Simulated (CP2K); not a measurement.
# C3H4O (cyclopropanone) at PBE0/TZV2P-MOLOPT-PBE0-GTH (core potential)

Aim: the energy change on altering one bond length of C3H4O (cyclopropanone) at PBE0/TZV2P-MOLOPT-PBE0-GTH (core potential), from 2 runs. 

The results are computed with CP2K 2026.2.

2 further runs of the same task are left out: 1 that didn't finish, 1 set aside as unsound or not needed.

**Experimental background.**

From NIST CCCBDB, for the gas: dipole moment 2.67 D.

The results are compared with them further down.

### 1 The molecule

C3H4O has 8 atoms, charge 0, and is taken as a singlet. As SMILES, `O=C1CC1`. The shape is that of a PBE0-D4/def2-TZVP optimisation.

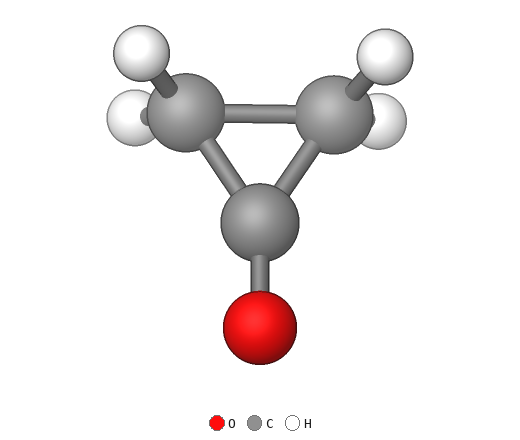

The structure, seen from a chosen angle (oxygen red, carbon grey, hydrogen white).

### 2 The energy at PBE0/TZV2P-MOLOPT-PBE0-GTH (core potential)

Input file molecule.xyz:

```xyz
8

O     -1.866360     0.508710     0.864370
C     -0.817550     0.222830     0.378650
C      0.531030     0.648400     0.010540
C      0.011210    -0.796200    -0.261680
H      0.656030     1.307070    -0.842670
H      1.269970     0.777560     0.794590
H     -0.199200    -1.069440    -1.290510
H      0.414850    -1.598930     0.346710
```

Input file molecule.inp:

```
&GLOBAL
 PROJECT_NAME molecule
 RUN_TYPE ENERGY
 PRINT_LEVEL MEDIUM
&END

&FORCE_EVAL
 METHOD QUICKSTEP
 &DFT
  BASIS_SET_FILE_NAME BASIS_MOLOPT_UZH
  BASIS_SET_FILE_NAME BASIS_ADMM_UZH
  POTENTIAL_FILE_NAME POTENTIAL_UZH
  &QS
   METHOD GPW
   EPS_DEFAULT 1.0E-10
  &END
  &MGRID
   CUTOFF 400
   REL_CUTOFF 50
   NGRIDS 4
  &END
  &POISSON
   PERIODIC NONE
   POISSON_SOLVER MULTIPOLE
  &END
  &SCF
   SCF_GUESS ATOMIC
   EPS_SCF 1.0E-06
   MAX_SCF 100
   ADDED_MOS 10
   &DIAGONALIZATION
    ALGORITHM STANDARD
   &END
   &MIXING
    METHOD DIRECT_P_MIXING
    ALPHA 0.4
   &END
  &END
  &XC
   &XC_FUNCTIONAL
    &PBE
     SCALE_X 0.75
     SCALE_C 1.0
    &END
   &END
   &HF
    FRACTION 0.25
    &SCREENING
     EPS_SCHWARZ 1.0E-09
    &END
    &MEMORY
     MAX_MEMORY 1050
    &END
   &END
  &END
  &AUXILIARY_DENSITY_MATRIX_METHOD
   ADMM_TYPE ADMMS
   EXCH_CORRECTION_FUNC PBEX
  &END
  &PRINT
   &MOMENTS
    PERIODIC F
    REFERENCE COM
    MAX_MOMENT 1
   &END
   &MO ON
    ENERGIES T
    OCCUPATION_NUMBERS T
    NDIGITS 6
    &EACH
     QS_SCF 0
    &END
    ADD_LAST NUMERIC
   &END
   &HIRSHFELD OFF
   &END
  &END
 &END
 &SUBSYS
  &CELL
   ABC 10.1 9.9 9.2
   PERIODIC NONE
  &END
  &TOPOLOGY
   COORD_FILE_NAME molecule.xyz
   COORD_FILE_FORMAT XYZ
   &CENTER_COORDINATES
   &END
  &END
  &KIND O
   BASIS_SET ORB TZV2P-MOLOPT-PBE0-GTH-q6
   BASIS_SET AUX_FIT admm-tzp-q6
   POTENTIAL GTH-PBE0-q6
  &END
  &KIND C
   BASIS_SET ORB TZV2P-MOLOPT-PBE0-GTH-q4
   BASIS_SET AUX_FIT admm-tzp-q4
   POTENTIAL GTH-PBE0-q4
  &END
  &KIND H
   BASIS_SET ORB TZV2P-MOLOPT-PBE0-GTH-q1
   BASIS_SET AUX_FIT admm-tzp-q1
   POTENTIAL GTH-PBE0-q1
  &END
 &END
&END
```

Run with:

```sh
$ OMP_NUM_THREADS=1 cp2k.psmp -i molecule.inp -o molecule.out
```

Log:

```text
CP2K| version string:                                       CP2K version 2026.2
[...]
 GLOBAL| Method name                                                        CP2K
[...]
 GLOBAL| Run type                                                         ENERGY
[...]
 DFT| Spin restricted Kohn-Sham (RKS) calculation                            RKS
 DFT| Multiplicity                                                             1
[...]
 DFT| Charge                                                                   0
[...]
 FUNCTIONAL| PBE:
 QS| Method:                                                                 GPW
[...]
 QS| Density cutoff [a.u.]:                                                200.0
[...]
 QS| Relative density cutoff [a.u.]:                                        25.0
[...]
                             - Atoms:                                          8
[...]
                             - Spherical basis functions:                    172
[...]
 Number of electrons:                                                         22
[...]
     1 P_Mix/Diag. 0.40E+00    3.6     1.40051200       -33.2585805350 -3.33E+01
[...]
    17 DIIS/Diag.  0.59E-06    2.3     0.00000040       -35.3898871051 -9.17E-13
  *** SCF run converged in    17 steps ***
[...]
  Overlap energy of the core charge distribution:               0.00000264128712
  Self energy of the core charge distribution:                -86.59861041364327
  Core Hamiltonian energy:                                     26.24697634260421
  Hartree energy:                                              35.08474324934846
  Exchange-correlation energy:                                 -7.80470871692398
  Hartree-Fock Exchange energy:                                -2.31829020772928
  Total energy:                                               -35.38988710505674
[...]
                     Mulliken Population Analysis
 #  Atom  Element  Kind  Atomic population                           Net charge
       1     O        1          6.243998                             -0.243998
       2     C        2          3.805935                              0.194065
       3     C        2          4.124993                             -0.124993
       4     C        2          4.124772                             -0.124772
       5     H        3          0.925270                              0.074730
       6     H        3          0.925045                              0.074955
       7     H        3          0.925185                              0.074815
       8     H        3          0.924802                              0.075198
 # Total charge                             22.000000                  0.000000
[...]
  Dipole moment [Debye]
    X=  0.2639635E+01 Y= -0.7226190E+00 Z= -0.1228373E+01  Total=      2.9997913
 ENERGY| Total FORCE_EVAL ( QS ) energy [hartree]            -35.389887105056737
[...]
```

Wall time 43 s (1 thread of Arm Neoverse V1, shared host); peak memory 0.91 GiB.

### 3 The distorted shape

molecule.xyz, as its differences from that of step 2:

```diff
@@ -2,3 +2,3 @@
 
-O     -1.866360     0.508710     0.864370
+O     -3.124900     0.851757     1.447219
 C     -0.817550     0.222830     0.378650
```

Input file calc.inp:

```
&GLOBAL
  PROJECT_NAME calc
  RUN_TYPE ENERGY
  PRINT_LEVEL MEDIUM
&END
&FORCE_EVAL
  METHOD QUICKSTEP
  &DFT
    BASIS_SET_FILE_NAME BASIS_MOLOPT_UZH
    BASIS_SET_FILE_NAME BASIS_ADMM_UZH
    POTENTIAL_FILE_NAME POTENTIAL_UZH
    # Quickstep
    &QS
      METHOD GPW
      EPS_DEFAULT 1.0E-10
    &END
    &MGRID
      CUTOFF 400
      REL_CUTOFF 50
      NGRIDS 4
    &END
    &POISSON
      PERIODIC NONE
      POISSON_SOLVER MULTIPOLE
    &END
    &SCF
      SCF_GUESS ATOMIC
      EPS_SCF 1.0E-06
      MAX_SCF 100
      ADDED_MOS 3
      &DIAGONALIZATION
        ALGORITHM STANDARD
      &END
      &MIXING
        METHOD DIRECT_P_MIXING
        ALPHA 0.4
      &END
    &END
    &XC
      &XC_FUNCTIONAL
        &PBE
          SCALE_X 0.75
          SCALE_C 1.0
        &END
      &END
      # exact exchange
      &HF
        FRACTION 0.25
        &SCREENING
          EPS_SCHWARZ 1.0E-09
        &END
        &MEMORY
          MAX_MEMORY 1050
        &END
      &END
    &END
    &AUXILIARY_DENSITY_MATRIX_METHOD
      ADMM_TYPE ADMMS
      EXCH_CORRECTION_FUNC PBEX
    &END
    # extra output
    &PRINT
      &MOMENTS
        PERIODIC F
        REFERENCE COM
        MAX_MOMENT 1
      &END
      &MO ON
        ENERGIES T
        OCCUPATION_NUMBERS T
        NDIGITS 6
        &EACH
          QS_SCF 0
        &END
        ADD_LAST NUMERIC
      &END
      &HIRSHFELD OFF
      &END
    &END
  &END
  # structure
  &SUBSYS
    &CELL
      ABC 11.4 9.9 9.7
      PERIODIC NONE
    &END
    &TOPOLOGY
      COORD_FILE_NAME molecule.xyz
      COORD_FILE_FORMAT XYZ
      &CENTER_COORDINATES
      &END
    &END
    &KIND O
      BASIS_SET ORB TZV2P-MOLOPT-PBE0-GTH-q6
      BASIS_SET AUX_FIT admm-tzp-q6
      POTENTIAL GTH-PBE0-q6
    &END
    &KIND C
      BASIS_SET ORB TZV2P-MOLOPT-PBE0-GTH-q4
      BASIS_SET AUX_FIT admm-tzp-q4
      POTENTIAL GTH-PBE0-q4
    &END
    &KIND H
      BASIS_SET ORB TZV2P-MOLOPT-PBE0-GTH-q1
      BASIS_SET AUX_FIT admm-tzp-q1
      POTENTIAL GTH-PBE0-q1
    &END
  &END
&END
```

Run with:

```sh
$ OMP_NUM_THREADS=1 cp2k.psmp -i calc.inp > calc.out 2>&1
```

Log (excerpt; [...] marks lines left out):

```text
CP2K| version string:                                       CP2K version 2026.2
[...]
 GLOBAL| Method name                                                        CP2K
[...]
 GLOBAL| Run type                                                         ENERGY
[...]
 DFT| Spin restricted Kohn-Sham (RKS) calculation                            RKS
 DFT| Multiplicity                                                             1
[...]
 DFT| Charge                                                                   0
[...]
 FUNCTIONAL| PBE:
 QS| Method:                                                                 GPW
[...]
 QS| Density cutoff [a.u.]:                                                200.0
[...]
 QS| Relative density cutoff [a.u.]:                                        25.0
[...]
                             - Atoms:                                          8
[...]
                             - Spherical basis functions:                    172
[...]
 Number of electrons:                                                         22
[...]
     1 P_Mix/Diag. 0.40E+00    3.9     1.72228901       -33.0983372465 -3.31E+01
[...]
    33 DIIS/Diag.  0.22E-06    2.7     0.00000015       -35.0550171195 -4.48E-13
  *** SCF run converged in    33 steps ***
[...]
  Overlap energy of the core charge distribution:               0.00000172661133
  Self energy of the core charge distribution:                -86.59861041364327
  Core Hamiltonian energy:                                     25.41843058076695
  Hartree energy:                                              35.92300357645281
  Exchange-correlation energy:                                 -7.55929721988431
  Hartree-Fock Exchange energy:                                -2.23854536981742
  Total energy:                                               -35.05501711951390
[...]
                     Mulliken Population Analysis
 #  Atom  Element  Kind  Atomic population                           Net charge
       1     O        1          6.312295                             -0.312295
       2     C        2          3.918345                              0.081655
       3     C        2          4.072214                             -0.072214
[...]
  Dipole moment [Debye]
    X=  0.6023458E+01 Y= -0.1654153E+01 Z= -0.2812454E+01  Total=      6.8504133
 ENERGY| Total FORCE_EVAL ( QS ) energy [hartree]            -35.055017119513899
[...]
```

Run time: 92 s. Hardware: 1 thread of Arm Neoverse V1, shared host; peak memory 1 GiB.

### 4 Summary of results

At PBE0/TZV2P-MOLOPT-PBE0-GTH (core potential):

| quantity | value |
| --- | --- |
| first shape: total energy | -35.38989 Eh |
| first shape: dipole moment | 3.00 D |
| first shape: HOMO energy | -6.92 eV |
| first shape: LUMO energy | -0.89 eV |
| first shape: HOMO–LUMO gap | 6.03 eV |
| distorted shape: total energy | -35.05502 Eh |
| distorted shape: dipole moment | 6.85 D |
| distorted shape: HOMO energy | -7.14 eV |
| distorted shape: LUMO energy | -4.13 eV |
| distorted shape: HOMO–LUMO gap | 3.01 eV |
| energy change with the O1–C2 bond stretched from 1.191 to 2.619 Å | 9.112 eV |

One bond (distorted shape) is far stretched, which a spin-restricted single reference describes badly; a broken-symmetry solution may lie lower. With the O1–C2 bond stretched from 1.191 to 2.619 Å the energy rises by 9.11 eV (879 kJ/mol). A restricted reference can't describe the breaking bond well at this length. Experiment gives 2.67 D for the dipole moment (NIST CCCBDB), so the computed value is 0.33 D (12 %) too high.
